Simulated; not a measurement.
**Effective band structure of Zr2Al**

Aim: the bands of Zr2Al unfolded onto the small cell's zone, to see what the superstructure does to them.

Program: an electronic-structure code. Level of theory: DFT, r2SCAN, plane-wave PAW, default files, scalar-relativistic. Results are calculated unless marked as measured.

## (1) The starting structure

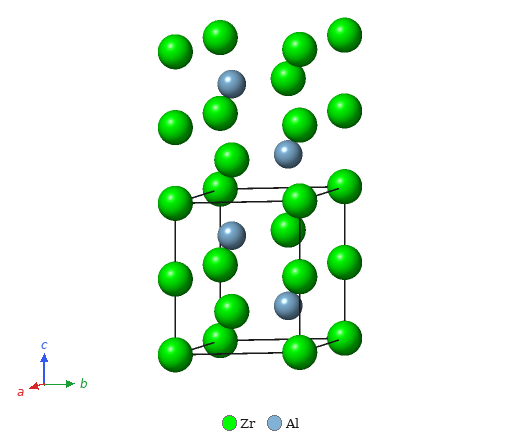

Start, viewed slightly off an axis; zirconium green, aluminium light blue. 1×1×2 cells are drawn. Some periodic images of atoms are drawn too.

## (2) Unfolding onto the small cell

The supercell folds the bands of 2 small cells together. Projecting each state on the small cell's wave vectors undoes that and gives the initial-state part of what angle-resolved photoemission maps, without matrix elements.

input.yaml reads:

```yaml
crystal:
  lattice:
    - [4.899776779, 0.0, 0.0]
    - [-2.4498883895, 4.2433311635, 0.0]
    - [0.0, 0.0, 5.93565595]
  atoms:
    - { symbol: Zr, position: [0.6666666667, 0.3333333333, 0.25] }
    - { symbol: Zr, position: [0.3333333333, 0.6666666667, 0.75] }
    - { symbol: Zr, position: [0.0, 0.0, 0.5] }
    - { symbol: Zr, position: [0.0, 0.0, 0.0] }
    - { symbol: Al, position: [0.6666666667, 0.3333333333, 0.75] }
    - { symbol: Al, position: [0.3333333333, 0.6666666667, 0.25] }
kpoints:
  mp_grid: { grid: [12, 12, 6] }
  band_path:
    path:
      - [[0.0, 0.0, 0.0], [0.5, 0.0, 0.0], [0.333333, 0.333333, 0.0], [0.0, 0.0, 0.0], [0.0, 0.0, 0.5], [0.5, 0.0, 0.5], [0.333333, 0.333333, 0.5], [0.0, 0.0, 0.5]]
      - [[0.5, 0.0, 0.5], [0.5, 0.0, 0.0]]
      - [[0.333333, 0.333333, 0.5], [0.333333, 0.333333, 0.0]]
    npoints: 5
scf:
  occupations: { method: fermi_dirac, width: 0.05 }
  n_extra_bands: 10
hamiltonian:
  xc: r2scan
  pseudopotentials: { kind: paw }
output:
  forces: true
  stress: true
  dos:
    projected: true
    de: 0.05
    e_range: [-30, 12]
    nscf_kmesh: { grid: [12, 12, 8] }
  fatbands: true
  eigenstates:
    kpoints:
      - [0.0, 0.0, 0.0]
      - [0.05, 0.0, 0.0]
      - [0.1, 0.0, 0.0]
      - [0.15, 0.0, 0.0]
      - [0.2, 0.0, 0.0]
      - [0.25, 0.0, 0.0]
      # [... 33 more points ...]
      - [0.0, 0.0, -0.14285714]
      - [0.0, 0.0, -0.07142857]
    e_range: [-9.0, 4.0]
    unfold: { supercell_matrix: [[1, 0, 0], [0, 1, 0], [0, 0, 2]] }
  write_density: true
  write_potential: true
  elf: true
  volumetric_format: npy
```

The run is started by

```sh
$ dft run input.yaml --threads 4 --pin off --max-ram 8192MiB --backend cpu --events-out ev --progress --plain --runs-dir out
```

Numbers of over 12 decimals in the logs are rounded to 6 here.

Output:

```text
scf.n_extra_bands = 10 over 27 filled bands (N_el = 54.0): the run solves 37 bands
Engine: dft, x86_64-unknown-linux-gnu
Pseudopotentials: kind: paw
Pseudopotential: Zr, paw, valence charge 12, recommended cutoff 500 eV (meta_gga), Zr.paw
Pseudopotential: Al, paw, valence charge 3, recommended cutoff 500 eV (meta_gga), Al.paw
Functional definition: r2SCAN
  parameter k0 = 0.174
  parameter k1 = 0.065
  parameter a1 = 4.9479
  exchange = r2scan_x(k0 = k0, k1 = k1, a1 = a1)
  correlation = r2scan_c
Crystal: 6 atoms, lattice volume = 123.410 Å³
Basis set: ecut = 500 eV, 3075 PW (Γ), exchange–correlation on 144×144×180 points (64 copies of the dense FFT grid, shifted against one another)
Bands: 37, of which v1, the nominal top of the filled ones, is band 27 counted from 1 (26 counted from 0)
Symmetry: 24 space group operations
Space group: P63/mmc (ITA 194), of the structure as read, at distance tolerance 5.0e-5 Å
k-points: 76 of 864
Non-local potential: Zr, projectors of the file, l = 0: 3, l = 1: 2, l = 2: 2, l = 3: 2
Non-local potential: Al, projectors of the file, l = 0: 2, l = 1: 2, l = 2: 1
PAW form: soft (Blöchl's): semilocal exchange-correlation on the pseudo side does not see the compensation charge
PAW frozen core: Zr, regenerated for the run's functional (the file was generated under x = pbe(κ = 0.804, μ = 0.219515), c = pbe(β = 0.066725))
PAW frozen core: Al, regenerated for the run's functional (the file was generated under x = pbe(κ = 0.804, μ = 0.219515), c = pbe(β = 0.066725))
PAW one-centre angular grid: Zr, 590 points (default); XC on 160 Gauss nodes
PAW one-centre angular grid: Al, 302 points (default); XC on 160 Gauss nodes
Initial density: superposition of atomic densities (neutral atoms: chi_scale 0, normalization atom), corrected by the library's trained network
Initial wavefunctions: pseudopotential atomic-orbital guess
Functional: x = r2scan, c = r2scan; τ floored in thin density (d = 2e-4 eV/Å³)
SCF iter   1: F=—  HF=-17863.216242 eV  |F-HF|=—  |Δ(HF+E_count)|=         —  Δρ=8.35e-3  dr2=1.24e-1  dr2_τ=3.50e-2  ethr=1.77e-3  ⟨swp⟩=5.9  Hψ=11839  notcnv=0  defer=13
preconditioner: auto → Kerker (q_TF=auto, 2.377 Å⁻¹)  [metal: Δε(μ)=0.010 eV  Ē_g=4.541 eV  σ=0.050 eV  W_gap=0.05  n_scr=22 (ndim 8)  ℏωp=15.7 eV  f_vac=0.000  D(μ)=4.70/eV (n_scr^D=40)]
SCF iter   2: F=—  HF=-17863.343939 eV  |F-HF|=—  |Δ(HF+E_count)|=   1.28e-1  Δρ=5.16e-3  dr2=3.58e-2  dr2_τ=1.80e-3  ethr=2.30e-4  ⟨swp⟩=2.7  Hψ=6001  notcnv=0  defer=160
SCF iter   3: F=—  HF=-17863.343256 eV  |F-HF|=—  |Δ(HF+E_count)|=   6.83e-4  Δρ=1.20e-3  dr2=2.15e-3  dr2_τ=6.71e-4  ethr=6.63e-5  ⟨swp⟩=2.9  Hψ=5154  notcnv=0  defer=160
SCF iter   4: F=—  HF=-17863.343716 eV  |F-HF|=—  |Δ(HF+E_count)|=   4.60e-4  Δρ=3.27e-4  dr2=1.06e-4  dr2_τ=1.94e-5  ethr=3.98e-6  ⟨swp⟩=2.1  Hψ=3479  notcnv=0  defer=160
SCF iter   5: F=—  HF=-17863.343759 eV  |F-HF|=—  |Δ(HF+E_count)|=   4.29e-5  Δρ=1.15e-4  dr2=1.64e-5  dr2_τ=5.96e-7  ethr=1.96e-7  ⟨swp⟩=2.2  Hψ=3821  notcnv=0  defer=160
SCF iter   6: F=—  HF=-17863.343766 eV  |F-HF|=—  |Δ(HF+E_count)|=   7.00e-6  Δρ=1.89e-5  dr2=3.35e-7  dr2_τ=1.44e-8  ethr=3.04e-8  ⟨swp⟩=2.2  Hψ=4558  notcnv=0  defer=160
SCF iter   7: F=-17863.343766 eV  HF=-17863.343766 eV  |F-HF|=6.62e-10  |Δ(HF+E_count)|=   1.07e-7  Δρ=4.52e-6  dr2=3.18e-8  dr2_τ=1.42e-9  ethr=1.85e-10  ⟨swp⟩=12.9  Hψ=18625  notcnv=0
SCF 1 converged in 7 iterations: F = -17863.343766 eV  dr2 = 3.18e-8
  greatest PAW one-centre occupation: 0.989 electrons in one spin orbital (limit 2), on the Zr atom at site 3 (counted from 0), in its partial waves of l = 0
NSCF: frozen V_eff on 48 k-points
NSCF: frozen V_eff on 95 k-points
[...]
SCF converged after 7 iterations
Free energy (F): -17863.343766 eV
Harris-Foulkes:  -17863.343766 eV  (|F-HF|=6.62e-10)
Internal energy: -17863.304670 eV  (E = F + TS)
E sigma→0 (E₀):  -17863.324218 eV
Entropy (-TS):   -0.039097 eV (-6.516 meV/atom)
Fermi energy:    12.263643 eV
--- Per-component energies (eV) ---
  E_band       = -447.978309
  E_kinetic    = 1375.539977
  E_local      = -2865.193867  (includes V_loc(G=0)·N_el)
  E_nonlocal   = 339.358402
  E_hartree    = 943.604012
  E_xc         = -695.604282
  E_vxc        = -905.219440  (∫ρ·V_xc dr)
  E_paw        = -12830.966045  (= ΣΔE_a)
  E_vpaw       = -331.535054  (= ΣTr[D̂ρ^β])
  E_aug_tail   = 0.000036  (compensation charges beyond the density's cutoff)
  E_vtau       = 51.866827  (kinetic-family band-sum trace: ∫τ·v_τ [+ j·A + Jᵃ·Aᵃ] dr)
  E_ewald      = -4129.263721
  E_core_change = -0.779183  (= ΣΔE_core)
  E_smearing   = -0.039097  (= −TS)
  E_closure    = 0.000000  (closes the sum)
  Σ components = -17863.343766   (vs F -17863.343766, Δ=0.00e0)
--- Forces (eV/Å), atoms counted from 1 ---
  atom   1  Zr     0.00000000    -0.00000000     0.00000000
  atom   2  Zr     0.00000000     0.00000000     0.00000000
  atom   3  Zr    -0.00000000     0.00000000     0.00000000
  atom   4  Zr    -0.00000000     0.00000000     0.00000000
  atom   5  Al     0.00000000    -0.00000000     0.00000000
  atom   6  Al    -0.00000000     0.00000000     0.00000000
  max |Σ_I F_I| component: 2.08e-17 eV/Å
--- Stress (GPa, compression-positive) ---
       -0.004462      -0.000000       0.000000
        0.000000      -0.004462       0.000000
       -0.000000       0.000000      -0.031459
  P = ⅓ Tr σ = -0.0135 GPa (-0.135 kbar)
--- Band table (eV; the first three rows and the last of 76) ---
  k-point 0: bands = [... 23 lower, 10.9390, 11.2123, 11.2123, 11.6555, 11.6555, 14.5393, 14.5393, 14.7430, ... 6 higher]
  k-point 1: bands = [... 23 lower, 10.7728, 11.4921, 11.4921, 11.6593, 11.6593, 14.1168, 14.7060, 14.7060, ... 6 higher]
  k-point 2: bands = [... 23 lower, 10.9760, 11.6933, 11.6933, 11.7206, 11.7206, 13.5358, 14.7963, 15.1475, ... 6 higher]
  k-point 75: bands = [... 23 lower, 10.8563, 12.2264, 12.2264, 12.3650, 12.3650, 13.0029, 13.0029, 13.8768, ... 6 higher]
```

It took 25 s on 4 threads of Intel Xeon Platinum 8259CL at 2.50GHz (Skylake/Cascade Lake), shared host; peak memory 0.95 GiB.

Numbers from this step:

| Item | Value |
| --- | --- |
| free energy | -17863.3438 eV |
| energy at zero smearing | -17863.3242 eV |
| smearing term TS | 0.03910 eV |
| Fermi energy | 12.26 eV |
| symmetry operations | 24 |
| pressure | -0.01346 GPa |
| zero of energy | Fermi level |
| share of occupied states in no projected shell | 0.006 of the occupied states in the window |
| DOS at the Fermi level | 5.398 states/eV/cell |

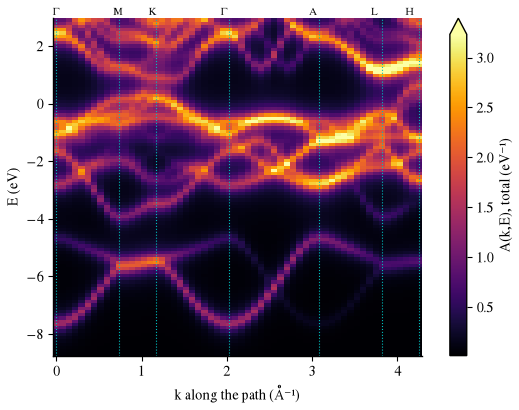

A(k,E), total over k along the path and E. Zero: Fermi level.

Electronic bands along the path, in eV, zero at the Fermi level; # counts the bands kept:

```csv
point,#9,#10,#11,#12,#13,#14,#15,#16
Γ,-1.05,-1.05,-0.61,-0.61,2.28,2.28,2.48,2.49
M,-0.70,-0.38,-0.30,0.14,1.02,1.15,1.26,1.30
K,-0.47,0.19,0.19,0.61,0.90,1.39,1.39,1.69
Γ,-1.05,-1.05,-0.61,-0.61,2.28,2.28,2.48,2.49
A,-0.51,-0.51,-0.51,-0.51,1.70,1.70,3.44,3.44
L,-0.42,-0.42,-0.17,-0.17,1.05,1.05,1.64,1.64
H,-0.04,-0.04,0.10,0.10,0.74,0.74,1.61,1.61
A,-0.51,-0.51,-0.51,-0.51,1.70,1.70,3.44,3.44
jump to L,-0.42,-0.42,-0.17,-0.17,1.05,1.05,1.64,1.64
M,-0.70,-0.38,-0.30,0.14,1.02,1.15,1.26,1.30
jump to H,-0.04,-0.04,0.10,0.10,0.74,0.74,1.61,1.61
K,-0.47,0.19,0.19,0.61,0.90,1.39,1.39,1.69
```

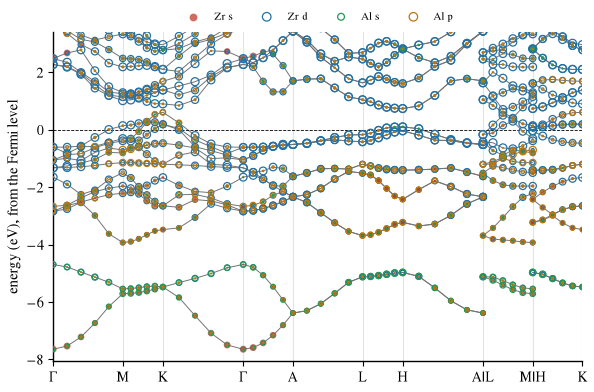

Electronic bands along the path; dots are coloured as in the legend, and their area grows with the weight.

Peaks of A(k,E) at the labelled points: for each region the eleven nearest the zero at most, each over 6 % of that point's highest, and the highest may be left out; weight and spread sum the levels within three half widths or 0.3 eV, so near peaks share levels. Peaks of the spectral function, the first 40 of 48 rows:

| point | weight on | E (eV) | A (1/eV) | weight near the peak | rms spread of levels (eV) |
| --- | --- | --- | --- | --- | --- |
| Γ | total | -7.64 | 1.441 | 0.898 | 0 |
| Γ | total | -4.7 | 0.55 | 0.316 | 0 |
| Γ | total | -2.82 | 1.496 | 0.918 | 0.055 |
| Γ | total | -1.64 | 1.975 | 2.512 | 0.286 |
| Γ | total | -1.04 | 2.788 | 2.709 | 0.242 |
| Γ | total | -0.62 | 2.36 | 2.546 | 0.221 |
| Γ | total | 2.46 | 3.021 | 2.136 | 0.096 |
| M | total | -5.64 | 2.052 | 1.494 | 0.084 |
| M | total | -3.92 | 1.099 | 0.648 | 0 |
| M | total | -1.96 | 1.219 | 0.803 | 0.16 |
| M | total | -0.7 | 2.239 | 2.13 | 0.231 |
| M | total | -0.4 | 2.078 | 2.924 | 0.37 |
| M | total | 0.14 | 1.911 | 1.809 | 0.258 |
| M | total | 1.28 | 2.031 | 1.325 | 0.105 |
| M | total | 2.24 | 1.64 | 1.366 | 0.147 |
| M | total | 2.46 | 1.694 | 1.366 | 0.147 |
| K | total | -5.48 | 2.418 | 1.5 | 0 |
| K | total | -3.48 | 1.589 | 0.938 | 0 |
| K | total | -2.66 | 0.949 | 0.504 | 0 |
| K | total | -1.18 | 0.756 | 0.397 | 0.175 |
| K | total | -0.46 | 1.786 | 0.915 | 0 |
| K | total | 0.2 | 2.769 | 1.632 | 0.1 |
| K | total | 0.9 | 1.843 | 1.228 | 0.221 |
| K | total | 2.1 | 2.551 | 1.665 | 0.158 |
| K | total | 2.8 | 2.362 | 1.564 | 0.089 |
| A | total | -4.7 | 1.144 | 0.684 | 0 |
| A | total | -2.78 | 2.926 | 2.082 | 0.084 |
| A | total | -1.32 | 3.464 | 2.488 | 0.125 |
| A | total | -0.62 | 1.761 | 1.454 | 0.219 |
| A | total | 2.3 | 2.616 | 1.864 | 0.094 |
| L | total | -5.58 | 0.734 | 0.506 | 0.081 |
| L | total | -3.92 | 0.632 | 0.352 | 0 |
| L | total | -2.18 | 1.896 | 1.262 | 0.115 |
| L | total | -1.48 | 2.214 | 2.141 | 0.286 |
| L | total | -1.14 | 2.266 | 2.659 | 0.295 |
| L | total | -0.8 | 2.176 | 2.87 | 0.343 |
| L | total | -0.34 | 2.253 | 2.076 | 0.249 |
| L | total | 1.16 | 3.63 | 2.675 | 0.099 |
| L | total | 2.22 | 0.922 | 0.634 | 0.147 |
| H | total | -5.48 | 0.827 | 0.5 | 0 |

The DOS has structure finer than the step of the table below, so its rows give means over 2 eV, whole bins alone (the curve runs from -29.6 to 2.62 eV). Peaks (eV: height): total -27.7: 34.9, -27.5: 32.8, -27.3: 38.8, -0.6: 11.9; Zr 4d -1.4: 7.00, -0.6: 9.25, 1.6: 4.83, 2.2: 7.09; Al 3p -3.4: 1.47, -1.9: 1.78, -1.4: 2.64, -0.6: 1.99; Zr 5s -5.8: 0.591, -3.4: 0.933, -1.9: 0.632, 2.2: 0.319; Al 3s -5.2: 3.52.

* holds the states left over by the projection beside any projected weight of its own. Table of DOS by E, zero at the Fermi level; means over each step; values in states/eV/cell:

```
E (eV)   total   Zr 4d    Al 3p   Zr 5s   Al 3s  Zr 5p*  Zr 4p
   -28    11.7  0.0702    0.102  0.0430  0.0195       0   11.5
   -26   0.253  6.2e-4   2.2e-4  1.6e-4  4.5e-6       0  0.252
   -24       0       0        0       0       0       0      0
   -22       0       0        0       0       0       0      0
   -20       0       0        0       0       0       0      0
   -18       0       0        0       0       0       0      0
   -16       0       0        0       0       0       0      0
   -14       0       0        0       0       0       0      0
   -12       0       0        0       0       0       0      0
   -10       0       0        0       0       0       0      0
    -8  0.0971  9.3e-4  0.00323  0.0652  0.0267  9.9e-4      0
    -6    1.83   0.451    0.108   0.445   0.774  0.0515      0
    -4    1.17   0.422    0.394   0.254  0.0763  0.0243      0
    -2    4.66    2.80     1.35   0.324  0.0625   0.118      0
     0    5.02    4.10    0.583   0.108  0.0505   0.186      0
```

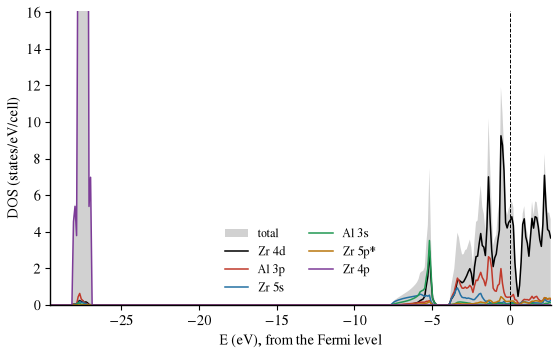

DOS against E. The peaks of deep states run off the scale.

Simulated valence spectra by photon energy, shown to 13 eV, since a deeper line would dwarf them at some energies; the 100 % can be that line's tail at the edge; this run's widths, added to any smearing of the DOS itself: Gaussian 0.45 eV, Lorentzian 0.2 eV. Table of intensity by binding energy, zero at the Fermi level; values in % of the maximum within 13 eV:

```
binding energy (eV)  21.2 eV  60 eV  1486.7 eV  5414.7 eV  8047.8 eV
                  0     45.5   43.5       45.4       45.3       39.4
                  2     53.1   67.7       56.7       70.5       73.5
                  4     4.30   8.21       6.05       12.6       16.3
                  6     4.04   17.7       13.3       42.7       59.2
                  8    0.266  0.828      0.768       2.38       3.23
                 10    0.124  0.316      0.372       1.01       1.24
                 12        -  0.244      0.346       1.01       1.22
```

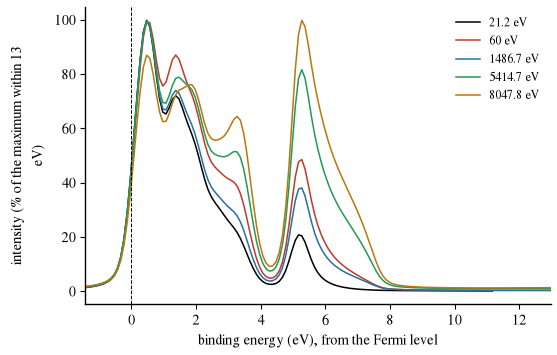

Intensity, plotted against binding energy.

Maxima picked by a test of local sharpness, so broad peaks and shoulders can be missing; peaks within 0.45 eV of a curve's cut are left out. Valence peaks, by row:

```csv
photon energy (eV),binding energy (eV),height (% of the maximum within 13 eV),main shell,its share (%)
21.2,5.2,20.94,Zr 4d,95.85
21.2,1.4,72.04,Zr 4d,99.32
21.2,0.5,100,Zr 4d,99.63
60,27.45,860.4,Zr 4p,99.29
60,5.25,48.86,Al 3s,57.13
60,1.35,86.98,Zr 4d,68.45
60,0.5,100,Zr 4d,82.96
1487,27.45,1740,Zr 4p,99.79
1487,5.25,38.42,Zr 4d,50.06
1487,1.4,74,Zr 4d,93.53
1487,0.5,100,Zr 4d,96.37
5415,27.45,5862,Zr 4p,99.87
5415,5.25,81.67,Al 3s,55.88
5415,3.2,51.55,Zr 5s,48.72
5415,1.45,78.94,Zr 4d,79.97
5415,0.5,100,Zr 4d,88.67
8048,27.45,7113,Zr 4p,99.87
8048,5.3,100,Al 3s,55.68
8048,3.3,64.38,Zr 5s,65.74
8048,1.85,76.21,Zr 4d,54.91
8048,0.5,87.3,Zr 4d,82.21
```

The intensity has structure finer than the step of the table below, so its rows give means over 2.5 eV, whole bins alone (the curve runs from -29.6 to 1.43 eV). Peaks (eV: height): Zr L-beta2 -0.97: 100.0; Al K-beta -1.48: 100.0; Al K-beta, E along x -1.88: 93.7; Al K-beta, E along y -1.88: 93.7; Al K-beta, E along z -1.38: 127.

Shapes are the site's partial DOS without matrix elements, which overweights lines from ligand s bands. Table of intensity by emission energy less the core level's binding energy, zero at the Fermi level; means over each step; values in % of the unpolarised maximum:

```csv
emission energy less the core level's binding energy (eV),Zr L-beta2,Al K-beta,"Al K-beta, E along x","Al K-beta, E along y","Al K-beta, E along z","Al L2,3"
-27.5,1.47,5.25,5.52,5.52,4.72,1.23
-25.0,0.468,0.257,0.266,0.266,0.239,9.0e-4
-22.5,0.326,0.0955,0.0975,0.0975,0.0913,4.1e-4
-20.0,0.375,0.0890,0.0898,0.0898,0.0869,4.9e-4
-17.5,0.489,0.107,0.107,0.107,0.106,6.8e-4
-15.0,0.689,0.147,0.147,0.147,0.146,0.00108
-12.5,1.07,0.228,0.226,0.226,0.229,0.00201
-10.0,1.95,0.427,0.421,0.421,0.438,0.00555
-7.5,5.62,2.50,2.30,2.30,2.90,7.92
-5.0,20.8,12.3,11.9,11.9,13.0,45.1
-2.5,65.4,76.0,75.5,75.5,76.9,5.91
0.0,67.8,38.8,40.4,40.4,34.7,2.41
```

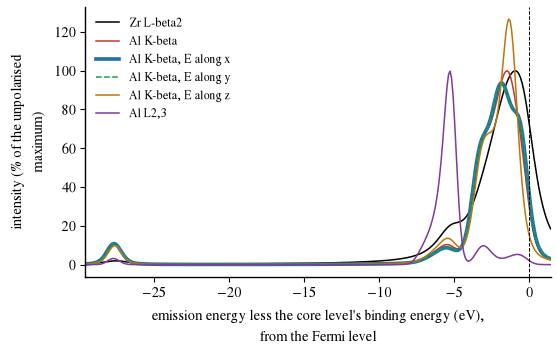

Intensity against emission energy less the core level's binding energy.

Window up to 2.6 eV. Shell moments, by row:

```csv
element,shell,occupied states an atom,centre of occupied part (eV),rms width of occupied part (eV),centre up to the window's top (eV),rms width up to the window's top (eV)
Zr,5s,0.5931,-4.99,4.805,-4.122,5
Zr,4p,5.881,-27.46,0.2532,-27.46,0.2532
Zr,5p*,0.1583,-2.042,1.849,-0.3888,2.34
Zr,4d,3.172,-1.909,3.058,-0.4174,2.875
Al,3s,0.9909,-5.535,3.418,-5.1,3.729
Al,3p,2.399,-3.151,5.308,-2.48,5.16
```

[end of part 1 of 2]

[Logs are printed without paths, hosts, clocks, repeated set-up lines and the standing remarks that a program may print on its own settings, such as how far it seeks lower states.]

[Hosts, paths, dates, database ids (printed as entryN), source tags and the programs' standing remarks are cut or masked in the printed files.]

[Maps of the electrostatic potential energy from the program leave out the sawtooth potential of an applied field or a dipole correction, so their vacuum need not be flat; work functions include it.]
